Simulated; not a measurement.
**VPt (P4/mmm): frozen displacement of one atom, by script**

A script is to give a frozen displacement of one atom; the system is VPt (P4/mmm).

Program: an electronic-structure code through its Python package. Level of theory: DFT PBEsol+D3(BJ) with three-body term, plane waves, PAW. These are calculated values, not measurements.

## Step 1: The structure

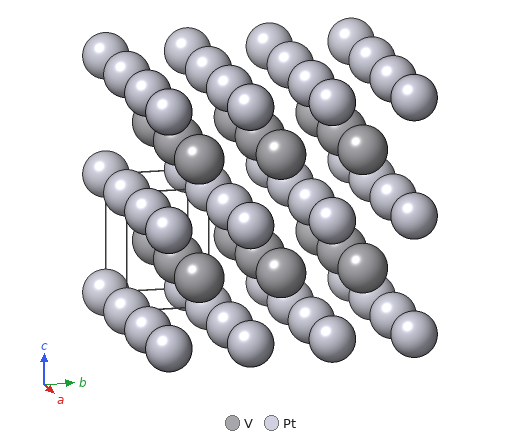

The structure that the script starts from, seen slightly off an axis (vanadium grey, platinum light grey). 3×3×2 cells are drawn. Atoms on cell faces are repeated.

No structure file is read: the coordinates are typed or built in the script.

## Step 2: The script

File vpt.py:

```python
import dft as az
import numpy as np
from pymatgen.core import Lattice, Structure
from pymatgen.io.ase import AseAtomsAdaptor

XC = "pbesol"
VDW = "d3bjatm"
KMESH = (11, 11, 8)
SMEARING = "Fermi-Dirac"
SIGMA = 0.1

pmg_structure = Structure(
    Lattice([[2.69408, 0.0, 0.0], [0.0, 2.69408, 0.0], [0.0, 0.0, 3.88]]),
    ["V", "Pt"],
    [
        [0.5, 0.5, 0.5],
        [0.0, 0.0, 0.0],
    ],
)
xtal = az.Crystal.from_ase(AseAtomsAdaptor.get_atoms(pmg_structure)).moments(V=2.0)

inverse = np.linalg.inv(np.array(xtal.lattice.vectors))
home = np.array(xtal.sites[1].position)
values = np.linspace(-0.05, 0.05, 5)
energies, pulls = [], []
for shift in values:
    moved = xtal.move(1, to=home + shift * inverse[1])
    base = moved.calculation()
    base = base.functional(XC, dispersion=VDW).pseudopotentials("paw")
    base = base.basis(17 * az.Ha)
    base = base.kpoints(*KMESH)
    base = base.occupations(SMEARING, width=SIGMA).spin("collinear")
    base = base.forces()
    r = base.run(threads=1).report
    energies.append(r["free_energy_ev"])
    pulls.append(r["forces_ev_ang"][1][1])

print("shift (A)   dE (eV)   force along y (eV/A)")
for shift, e, f in zip(values, energies, pulls):
    print(f"{shift:8.3f} {e - energies[2]:10.5f} {f:12.4f}")
print(f"stiffness from energies {2 * np.polyfit(values, energies, 2)[0]:.3f}, from forces {-np.polyfit(values, pulls, 1)[0]:.3f} eV/A^2")
```

## Step 3: The calls as engine input

The package turns the script's settings into the engine's input (first run):

```yaml
crystal:
  lattice:
    - [2.69408, 0.0, 0.0]
    - [0.0, 2.69408, 0.0]
    - [0.0, 0.0, 3.88]
  atoms:
    - { symbol: V, position: [0.5, 0.5, 0.5] }
    - { symbol: Pt, position: [0.0, -0.018559211307756267, 0.0] }
basis:
  ecutwfc: 462.593566181796
kpoints:
  mp_grid:
    grid: [11, 11, 8]
hamiltonian:
  xc: pbesol
  dispersion: d3bjatm
  pseudopotentials:
    kind: paw
magnetization:
  spin_polarized: true
  per_species:
    V: 2.0
scf:
  occupations:
    method: fermi_dirac
    width: 0.1
output:
  forces: true
```

## Step 4: Running it

The run is started by

```
python vpt.py
```

The log of the run:

```text
RunWarning: the starting moments were not kept: the SCF closed with an absolute magnetisation of 3.2e-6 μB, where they sum to 2 μB in size (1 site). That is at most 0.1 of that sum. Measured as dr2_m measures the in/out step, that magnetisation stands 6.0e-12 [...]
shift (A)   dE (eV)   force along y (eV/A)
  -0.050    0.00527       0.2110
  -0.025    0.00132       0.1054
   0.000    0.00000      -0.0000
   0.025    0.00132      -0.1054
   0.050    0.00527      -0.2110
stiffness from energies 4.218, from forces 4.219 eV/A^2
```

(Warnings from the package without file and line, shortened, repeats left out.)

It took 1.7 min on 1 thread of Arm Neoverse V2, shared host; peak memory 0.65 GiB.

## Step 5: Inputs of later runs

The engine's inputs for some of the other runs:

Run 3, against run 1:

```diff
@@ -8 +8 @@
-    - { symbol: Pt, position: [0.0, -0.018559211307756267, 0.0] }
+    - { symbol: Pt, position: [0.0, 0.0, 0.0] }
```

Run 4, against run 1:

```diff
@@ -8 +8 @@
-    - { symbol: Pt, position: [0.0, -0.018559211307756267, 0.0] }
+    - { symbol: Pt, position: [0.0, 0.009279605653878135, 0.0] }
```

Run 5, against run 1:

```diff
@@ -8 +8 @@
-    - { symbol: Pt, position: [0.0, -0.018559211307756267, 0.0] }
+    - { symbol: Pt, position: [0.0, 0.018559211307756267, 0.0] }
```

## Step 6: The runs side by side

The 5 runs, in the order started:

| run | shift of atom 2 from run 1 (Å) | energy from run 3 (meV/atom) | SCF cycles | CPU time (s) |
| --- | --- | --- | --- | --- |
| 1 | 0.000 | 2.64 | 12 | 23 |
| 2 | 0.025 | 0.66 | 12 | 23 |
| 3 | 0.050 | 0.00 | 12 | 7.6 |
| 4 | 0.075 | 0.66 | 12 | 23 |
| 5 | 0.100 | 2.64 | 12 | 23 |

Energies are free energies F = E - TS of the smeared occupations. 

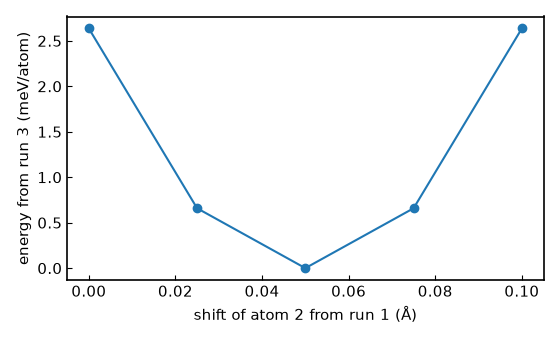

Energy against shift of atom 2 from run 1; lines join the points.

## Step 7: Outcome

| quantity | value |
| --- | --- |
| runs compared | 5 |
| range of energy | 2.64 meV/atom |
| lowest point, shift of atom 2 from run 1 (Å) | 0.050 |

In words: The curvature of the energy gives 4.218 eV/Å² and the slope of the force 4.219 eV/Å², a positive curvature. Reading the output:
- The SCF didn't keep the moments it started from (some shrank, vanished or turned); what is printed is the state reached.
- The mesh is modest for a metal, so energies can be off by several to tens of meV an atom and pressures by half a GPa or more; differences at equal mesh fare better.
- In a metal a curvature from energy changes of a few meV or less hangs on mesh and smearing, in size and even in sign.
- Spin-orbit coupling, which matters for elements this heavy, is left out.
- All periodic images of the atom move with it, so the curvature is one diagonal element of the zone-centre force constants and no normal mode; a positive value doesn't exclude soft modes in which several atoms move. The starting moments were not kept in at least one run, so it stands on a weaker or other magnetic state than the one typed.
